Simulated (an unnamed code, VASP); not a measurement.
# MoS2 in two plane-wave programs

Wanted: the spread between two codes on one cell, functional and k mesh. The cell is taken from a series of runs on this material, whose earlier steps may have relaxed or scaled it; both programs get it as it stands.

Main program and level: unnamed code; plane waves, with VASP 6.6.1 beside it; single point at PBE.

## (1) The starting structure

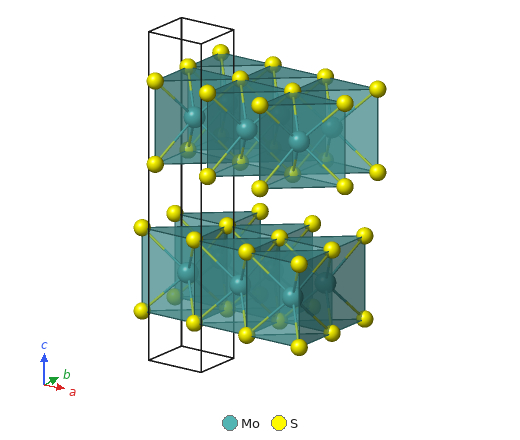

The starting structure, seen slightly off an axis (molybdenum teal, sulfur yellow). 3×2×1 cells are drawn. Some periodic images of atoms are drawn too.

Coordinates:

```cif
data_structure
_symmetry_space_group_name_H-M 'P6_3/mmc'
_symmetry_Int_Tables_number 194
_cell_length_a 3.1690
_cell_length_b 3.1690
_cell_length_c 12.3240
_cell_angle_alpha 90.000
_cell_angle_beta 90.000
_cell_angle_gamma 120.000
_cell_volume 107.18
loop_
_atom_site_label
_atom_site_type_symbol
_atom_site_symmetry_multiplicity
_atom_site_Wyckoff_symbol
_atom_site_fract_x
_atom_site_fract_y
_atom_site_fract_z
_atom_site_occupancy
Mo1 Mo 2 c 0.66667 0.33333 0.75000 1
S1 S 4 f 0.66667 0.33333 0.37671 1
```

## (2) VASP: single point, PBE

A single point gives forces, pressure and levels at one fixed geometry, so differences don't come from the geometry; what else differs is listed under the comparison.

Lines of VASP's logs that name or quote its potential files are left out.

Input file INCAR:

```
SYSTEM = MoS2
PREC = Accurate
ENCUT = 400
EDIFF = 1E-06
NELM = 100
ISMEAR = 0
SIGMA = 0.01
LREAL = .FALSE.
ALGO = Normal
GGA = PE
NBANDS = 32
LASPH = .TRUE.
LORBIT = 11
LWAVE = .FALSE.
LCHARG = .FALSE.
KPAR = 2
ISIF = 2
```

Input file POSCAR:

```
MoS2
1.0
    3.1690000000      0.0000000000      0.0000000000
   -1.5845000000      2.7444345046      0.0000000000
    0.0000000000      0.0000000000     12.3240000000
Mo S
2 4
Direct
    0.6666666667      0.3333333333      0.7500000000
    0.3333333333      0.6666666667      0.2500000000
    0.6666666667      0.3333333333      0.3767056880
    0.3333333333      0.6666666667      0.8767056880
    0.6666666667      0.3333333333      0.1232943120
    0.3333333333      0.6666666667      0.6232943120
```

Input file KPOINTS:

```
Automatic mesh
0
Gamma
6 6 1
0 0 0
```

PAW data sets: Mo_sv and S (PBE family, release 64).

The run is started by

```
$ mpirun -np 2 vasp_std
```

Numbers of over 12 decimals in the logs are rounded to 6 here.

The program printed:

```text
[banner, memory and clock lines left out]
running    2 mpi-ranks, on    1 nodes
 distrk:  each k-point on    1 cores,    2 groups
 distr:  one band on    1 cores,    1 groups

 POSCAR found type information on POSCAR MoS
 POSCAR found :  2 types and       6 ions
 LDA part: xc-table for (Slater+PW92), standard interpolation
 POSCAR, INCAR and KPOINTS ok, starting setup
 FFT: planning ... GRIDC
 FFT: planning ... GRID_SOFT
 FFT: planning ... GRID
 WAVECAR not read
 entering main loop
       N       E                     dE             d eps       ncg     rms          rms(c)
DAV:   1     0.380042463625E+03    0.38004E+03   -0.26194E+04   512   0.126E+03
DAV:   2    -0.254899618091E+02   -0.40553E+03   -0.39455E+03   552   0.351E+02
DAV:   3    -0.461695776844E+02   -0.20680E+02   -0.20521E+02   608   0.702E+01
DAV:   4    -0.465250922110E+02   -0.35551E+00   -0.35499E+00   544   0.946E+00
DAV:   5    -0.465342800816E+02   -0.91879E-02   -0.91832E-02   616   0.142E+00    0.340E+01
DAV:   6    -0.443649361744E+02    0.21693E+01   -0.20321E+01   488   0.246E+01    0.132E+01
DAV:   7    -0.439207529838E+02    0.44418E+00   -0.86241E+00   512   0.156E+01    0.810E+00
DAV:   8    -0.435761344805E+02    0.34462E+00   -0.14220E+00   560   0.671E+00    0.290E+00
DAV:   9    -0.435872620523E+02   -0.11128E-01   -0.11717E-01   592   0.170E+00    0.128E+00
DAV:  10    -0.435787831393E+02    0.84789E-02   -0.51500E-02   536   0.133E+00    0.359E-01
DAV:  11    -0.435789112522E+02   -0.12811E-03   -0.18287E-03   544   0.242E-01    0.217E-01
DAV:  12    -0.435788103000E+02    0.10095E-03   -0.61223E-04   560   0.131E-01    0.757E-02
DAV:  13    -0.435788192021E+02   -0.89021E-05   -0.11010E-04   568   0.543E-02    0.843E-03
DAV:  14    -0.435788228960E+02   -0.36939E-05   -0.90452E-06   480   0.156E-02    0.116E-02
DAV:  15    -0.435788232836E+02   -0.38757E-06   -0.12805E-06   432   0.597E-03
   1 F= -.43578823E+02 E0= -.43578823E+02  d E =-.219333E-37
```

Parts of OUTCAR (step 2):

```text
ion  position               nearest neighbor table
   1  0.667  0.333  0.750-   4 2.41   6 2.41   4 2.41   6 2.41   4 2.41   6 2.41
   2  0.333  0.667  0.250-   3 2.41   5 2.41   3 2.41   5 2.41   3 2.41   5 2.41
   3  0.667  0.333  0.377-   2 2.41   2 2.41   2 2.41
   4  0.333  0.667  0.877-   1 2.41   1 2.41   1 2.41
   5  0.667  0.333  0.123-   2 2.41   2 2.41   2 2.41
   6  0.333  0.667  0.623-   1 2.41   1 2.41   1 2.41

  LATTYP: Found a hexagonal cell.
 ALAT       =     3.1690000000
 C/A-ratio  =     3.8889239508

 Subroutine GETGRP returns: Found 24 space group operations
 (whereof 12 operations were pure point group operations)

The static configuration has the point symmetry D_3d.
 The point group associated with its full space group is D_6h.

 Found      7 irreducible k-points:

   k-points           NKPTS =      7   k-points in BZ     NKDIM =      7   number of bands    NBANDS=     32

   dimension x,y,z NGX =    24 NGY =   24 NGZ =   80
   dimension x,y,z NGXF=    48 NGYF=   48 NGZF=  160

   ENCUT  =  400.0 eV  29.40 Ry    5.42 a.u.   5.17  5.17 20.10*2*pi/ulx,y,z

   NELECT =      52.0000    total number of electrons

 k-points in reciprocal lattice and weights: Automatic mesh
   0.00000000  0.00000000  0.00000000       0.028
   0.16666667 -0.00000000  0.00000000       0.167
   0.33333333 -0.00000000  0.00000000       0.167
   0.50000000 -0.00000000  0.00000000       0.083
   0.16666667  0.16666667  0.00000000       0.167
   0.33333333  0.16666667  0.00000000       0.333
   0.33333333  0.33333333  0.00000000       0.056

 average (electrostatic) potential at core
       1 -74.7518       2 -74.7518       3 -84.4648       4 -84.4648       5 -84.4648
       6 -84.4648

 E-fermi :   7.5847

 k-point     1 :       0.0000    0.0000    0.0000
  band No.  band energies     occupation
    ...
     22       5.3549      2.00000
     23       5.3549      2.00000
     24       6.3042      2.00000
     25       6.3616      2.00000
     26       7.4965      2.00000
     27       9.5994      0.00000
     28       9.5994      0.00000
     29       9.6270      0.00000
     30       9.6270      0.00000
     31       9.7735      0.00000
    ...

 k-point     2 :       0.1667   -0.0000    0.0000
  band No.  band energies     occupation
    ...
     22       4.8050      2.00000
     23       5.4381      2.00000
     24       6.3165      2.00000
     25       6.3233      2.00000
     26       6.7243      2.00000
     27       8.9991      0.00000
     28       9.3608      0.00000
     29       9.3704      0.00000
     30       9.5679      0.00000
     31       9.5788      0.00000
    ...

 k-point     3 :       0.3333   -0.0000    0.0000
  band No.  band energies     occupation
    ...
     22       5.4127      2.00000
     23       5.4471      2.00000
     24       5.5287      2.00000
     25       5.6988      2.00000
     26       5.9531      2.00000
     27       8.9012      0.00000
     28       8.9925      0.00000
     29       9.1470      0.00000
     30       9.6092      0.00000
     31       9.9769      0.00000
    ...

  Total        1.1250334      1.1250334      1.8803644      0.0000000      0.0000000     -0.0000000
  in kB       16.8170264     16.8170264     28.1077317      0.0000000      0.0000000     -0.0000000
  external PRESSURE =      20.5805948 kB  Pullay stress =       0.0000000 kB

  energy-cutoff  :      400.00
  volume of cell :      107.18
      direct lattice vectors                 reciprocal lattice vectors
     3.169000000  0.000000000  0.000000000     0.315556958  0.182186895  0.000000000
    -1.584500000  2.744434505  0.000000000     0.000000000  0.364373789  0.000000000
     0.000000000  0.000000000 12.324000000     0.000000000  0.000000000  0.081142486

 POSITION                                       TOTAL-FORCE (eV/Angst)
 -----------------------------------------------------------------------------------
      1.58450      0.91481      9.24300         0.000000      0.000000     -0.000000
     -0.00000      1.82962      3.08100        -0.000000     -0.000000     -0.000000
      1.58450      0.91481      4.64252         0.000000     -0.000000     -0.022624
     -0.00000      1.82962     10.80452        -0.000000     -0.000000     -0.022624
      1.58450      0.91481      1.51948         0.000000      0.000000      0.022624
     -0.00000      1.82962      7.68148        -0.000000      0.000000      0.022624
 -----------------------------------------------------------------------------------
    total drift:                               -0.000000      0.000000     -0.000000

  FREE ENERGIE OF THE ION-ELECTRON SYSTEM (eV)
  ---------------------------------------------------
  free  energy   TOTEN  =       -43.5788232836 eV

  energy  without entropy=      -43.5788232836  energy(sigma->0) =      -43.57882328

 total charge
# of ion       s       p       d       tot
------------------------------------------
    1        2.291   6.222   3.948  12.460
    2        2.291   6.222   3.948  12.460
    3        1.365   2.340   0.000   3.705
    4        1.365   2.340   0.000   3.705
    5        1.365   2.340   0.000   3.705
    6        1.365   2.340   0.000   3.705
--------------------------------------------------
tot         10.040  21.805   7.895  39.740

[... 3 further parts left out ...]
```

This run has no spin polarisation, although Mo can carry a moment.

## (3) the unnamed code: single point, PBE

The unnamed code runs on its default PAW (the set named soft_2) files.

The same cell, functional, mesh and smearing now go to the unnamed code, which takes its cutoff from its data sets.

Input file input.yaml:

```yaml
crystal:
  lattice:
    - [3.169, 0.0, 0.0]
    - [-1.5845, 2.7444345046, 0.0]
    - [0.0, 0.0, 12.324]
  atoms:
    - { symbol: Mo, position: [0.6666666667, 0.3333333333, 0.75] }
    - { symbol: Mo, position: [0.3333333333, 0.6666666667, 0.25] }
    - { symbol: S, position: [0.6666666667, 0.3333333333, 0.376705688] }
    - { symbol: S, position: [0.3333333333, 0.6666666667, 0.876705688] }
    - { symbol: S, position: [0.6666666667, 0.3333333333, 0.123294312] }
    - { symbol: S, position: [0.3333333333, 0.6666666667, 0.623294312] }
hamiltonian:
  xc: pbe
  pseudopotentials: { kind: paw }
kpoints:
  mp_grid: { grid: [6, 6, 1] }
  band_path:
    path:
      - [0.0, 0.0, 0.0]
      - [0.13636, 0.0, 0.0]
      - [0.31818, 0.0, 0.0]
      - [0.5, 0.0, 0.0]
      - [0.4697, 0.06061, 0.0]
      - [0.40909, 0.18182, 0.0]
      - [0.34848, 0.30303, 0.0]
      - [0.30303, 0.30303, 0.0]
      - [0.18182, 0.18182, 0.0]
      - [0.06061, 0.06061, 0.0]
      - [0.0, 0.0, 0.0]
      - [0.0, 0.0, 0.18182]
      - [0.0, 0.0, 0.36364]
      - [0.0, 0.0, 0.5]
      - [0.13636, 0.0, 0.5]
      - [0.31818, 0.0, 0.5]
      - [0.5, 0.0, 0.5]
      - [0.4697, 0.06061, 0.5]
      - [0.40909, 0.18182, 0.5]
      - [0.34848, 0.30303, 0.5]
      - [0.30303, 0.30303, 0.5]
      - [0.18182, 0.18182, 0.5]
      - [0.06061, 0.06061, 0.5]
      - [0.5, 0.0, 0.5]
      - [0.5, 0.0, 0.31818]
      - [0.5, 0.0, 0.13636]
      - [0.5, 0.0, 0.0]
      - [0.33333, 0.33333, 0.13636]
      - [0.33333, 0.33333, 0.31818]
      - [0.33333, 0.33333, 0.5]
    npoints: 1
scf:
  occupations: { method: gaussian, width: 0.01 }
  n_extra_bands: 9
output:
  forces: true
  stress: true
  eigenvalues: true
```

The run is started by

```
$ dft run input.yaml --threads 4 --pin off --max-ram 9216MiB --backend cpu --events-out ev --progress --plain --runs-dir out
```

The program printed:

```text
scf.n_extra_bands = 9 over 26 filled bands (N_el = 52.0): the run solves 35 bands
Engine: dft, aarch64-unknown-linux-gnu
Pseudopotentials: kind: paw
Pseudopotential: Mo, paw, valence charge 14, recommended cutoff 420 eV (normal), Mo.paw
Pseudopotential: S, paw, valence charge 6, recommended cutoff 420 eV (normal), S.paw
Functional definition: PBE
  parameter kappa = 0.804
  parameter beta = 0.066725
  exchange = pbe_x(kappa = kappa, mu = beta*pi^2/3)
  correlation = pbe_c(beta = beta)
Crystal: 6 atoms, lattice volume = 107.183 Å³
Basis set: ecut = 420 eV, 2081 PW (Γ), exchange–correlation on 48×48×180 points (8 copies of the dense FFT grid, shifted against one another)
Bands: 35, of which v1, the nominal top of the filled ones, is band 26 counted from 1 (25 counted from 0)
Symmetry: 24 space group operations
Space group: P63/mmc (ITA 194), of the structure as read, at distance tolerance 4.8e-5 Å
k-points: 7 of 36
Non-local potential: Mo, projectors of the file, l = 0: 3, l = 1: 2, l = 2: 2, l = 3: 1
Non-local potential: S, projectors of the file, l = 0: 2, l = 1: 2, l = 2: 2
PAW form: soft (Blöchl's): semilocal exchange-correlation on the pseudo side does not see the compensation charge
PAW one-centre angular grid: Mo, 590 points (default); XC on 64 Gauss nodes
PAW one-centre angular grid: S, 110 points (default); XC on 64 Gauss nodes
Initial density: superposition of atomic densities (neutral atoms: chi_scale 0, normalization atom), corrected by the library's trained network
Initial wavefunctions: pseudopotential atomic-orbital guess
Functional: x = pbe(κ = 0.804, μ = 0.219515), c = pbe(β = 0.066725)
SCF iter   1: F=—  HF=-13525.498764 eV  |F-HF|=—  |Δ(HF+E_count)|=         —  Δρ=5.45e-3  dr2=7.58e-3  ethr=1.77e-3  ⟨swp⟩=6.3  Hψ=1058  notcnv=0  defer=1
preconditioner: auto → Resta (q_TF=auto, 2.418 Å⁻¹)  ε∞=7.3  [insulator: Δε(μ)=0.891 eV  Ē_g=8.593 eV  σ=0.010 eV  W_gap=1.00  n_scr=26 (ndim 8)  ℏωp=21.5 eV  f_vac=0.016  D(μ)=0.00/eV (n_scr^D=0)  ε∞_Penn≈7.3]
SCF iter   2: F=—  HF=-13525.507481 eV  |F-HF|=—  |Δ(HF+E_count)|=   8.72e-3  Δρ=3.11e-3  dr2=2.38e-3  ethr=1.46e-5  ⟨swp⟩=2.1  Hψ=485  notcnv=0  defer=7
SCF iter   3: F=—  HF=-13525.512342 eV  |F-HF|=—  |Δ(HF+E_count)|=   4.86e-3  Δρ=9.00e-4  dr2=1.87e-3  ethr=4.57e-6  ⟨swp⟩=2.0  Hψ=400  notcnv=0  defer=7
SCF iter   4: F=—  HF=-13525.512166 eV  |F-HF|=—  |Δ(HF+E_count)|=   1.76e-4  Δρ=1.27e-4  dr2=1.69e-5  ethr=3.60e-6  ⟨swp⟩=2.0  Hψ=299  notcnv=0  defer=7
SCF iter   5: F=—  HF=-13525.512299 eV  |F-HF|=—  |Δ(HF+E_count)|=   1.33e-4  Δρ=5.39e-5  dr2=2.24e-6  ethr=3.26e-8  ⟨swp⟩=2.0  Hψ=327  notcnv=0  defer=7
SCF iter   6: F=—  HF=-13525.512302 eV  |F-HF|=—  |Δ(HF+E_count)|=   3.37e-6  Δρ=1.22e-5  dr2=4.30e-7  ethr=4.31e-9  ⟨swp⟩=2.0  Hψ=354  notcnv=0  defer=7
SCF iter   7: F=-13525.512302 eV  HF=-13525.512302 eV  |F-HF|=4.53e-9  |Δ(HF+E_count)|=   1.14e-7  Δρ=3.20e-6  dr2=2.61e-8  ethr=1.92e-10  ⟨swp⟩=9.3  Hψ=913  notcnv=0
SCF 1 converged in 7 iterations: F = -13525.512302 eV  dr2 = 2.61e-8
  greatest PAW one-centre occupation: 0.998 electrons in one spin orbital (limit 2), on the Mo atom at site 1 (counted from 0), in its partial waves of l = 0
NSCF: frozen V_eff on 30 k-points
SCF converged after 7 iterations
Free energy (F): -13525.512302 eV
Harris-Foulkes:  -13525.512302 eV  (|F-HF|=4.53e-9)
Internal energy: -13525.512302 eV  (E = F + TS)
E sigma→0 (E₀):  -13525.512302 eV
Fermi energy:    11.352149 eV
--- Per-component energies (eV) ---
  E_band       = -312.584176
  E_kinetic    = 1312.655812
  E_local      = -3933.935113  (includes V_loc(G=0)·N_el)
  E_nonlocal   = 398.389394
  E_hartree    = 1513.729734
  E_xc         = -757.311369
  E_vxc        = -810.432634  (∫ρ·V_xc dr)
  E_paw        = -8803.087540  (= ΣΔE_a)
  E_vpaw       = -306.712501  (= ΣTr[D̂ρ^β])
  E_aug_tail   = 0.000082  (compensation charges beyond the density's cutoff)
  E_ewald      = -3255.953303
  E_smearing   = -0.000000  (= −TS)
  E_closure    = 0.000000  (closes the sum)
  Σ components = -13525.512302   (vs F -13525.512302, Δ=0.00e0)
--- Forces (eV/Å), atoms counted from 1 ---
  atom   1  Mo     0.00000000     0.00000000     0.00000000
  atom   2  Mo    -0.00000000    -0.00000000     0.00000000
  atom   3  S      0.00000000    -0.00000000    -0.01277565
  atom   4  S      0.00000000     0.00000000    -0.01277565
  atom   5  S      0.00000000    -0.00000000     0.01277565
  atom   6  S     -0.00000000     0.00000000     0.01277565
  max |Σ_I F_I| component: 2.31e-17 eV/Å
--- Stress (GPa, compression-positive) ---
        2.073991       0.000000       0.000000
        0.000000       2.073991       0.000000
        0.000000       0.000000       3.267132
  P = ⅓ Tr σ = 2.4717 GPa (24.717 kbar)
--- Band table (eV; the first three rows and the last of 7) ---
  k-point 0: bands = [... 22 lower, 8.7524, 9.7157, 9.7631, 10.9082, 12.9990, 12.9990, 13.0262, 13.0262, ... 5 higher]
  k-point 1: bands = [... 22 lower, 8.8414, 9.7190, 9.7399, 10.1339, 12.3979, 12.7610, 12.7641, 12.9667, ... 5 higher]
  k-point 2: bands = [... 22 lower, 8.8651, 8.9269, 9.1013, 9.3552, 12.2971, 12.3896, 12.5440, 13.0065, ... 5 higher]
  k-point 6: bands = [... 22 lower, 8.2075, 8.2075, 10.1272, 10.2868, 11.9345, 11.9345, 12.7586, 13.7424, ... 5 higher]
```

The job ended after 2.4 s (4 threads of Arm Neoverse N1, shared host; peak memory 0.37 GiB).

## (4) Differences

Known differences besides the PAW data sets themselves: the cutoff is 420 eV in the unnamed code and 400 eV in VASP. Total energies have different zeros and are not compared.

Both answers:

```
              quantity  unnamed  VASP  difference
        pressure (GPa)    2.47   2.06       +0.41
gap on the k mesh (eV)   0.888  0.902      -0.014
```

At this near-relaxed geometry the largest component of a force difference is 10 meV/Å.

## (5) Looking for the cause

How far does this hang on the set-up? Further runs change one program's set-up at a time, as the table lists.

```
                                                         run  difference in gap on the k mesh (eV)
                                                    as above                                -0.014
VASP with the data sets Mo_sv and S_h and a cutoff of 650 eV                               -0.0095
```

## (6) What came out

* difference in gap on the k mesh (single point, PBE): -0.014 eV

**Reading.** The difference in gap on the k mesh is -0.014 eV (single point, PBE), within the 0.08 eV picked in this series as the mark of a large difference. For single point, PBE: VASP with the data sets Mo_sv and S_h and a cutoff of 650 eV cuts the difference in gap on the k mesh from -0.014 to -0.0095 eV; whether that points to the cause isn't shown. How closely two codes agree says nothing of how well the functional describes the real material.

[Lines on the potential files, build, host, timing and source positions are cut from VASP's logs without a mark.]

[Logs are printed without paths, hosts, clocks, repeated set-up lines and the standing remarks that a program may print on its own settings, such as how far it seeks lower states.]

[Hosts, paths, dates, database ids (printed as entryN), source tags and the programs' standing remarks are cut or masked in the printed files.]
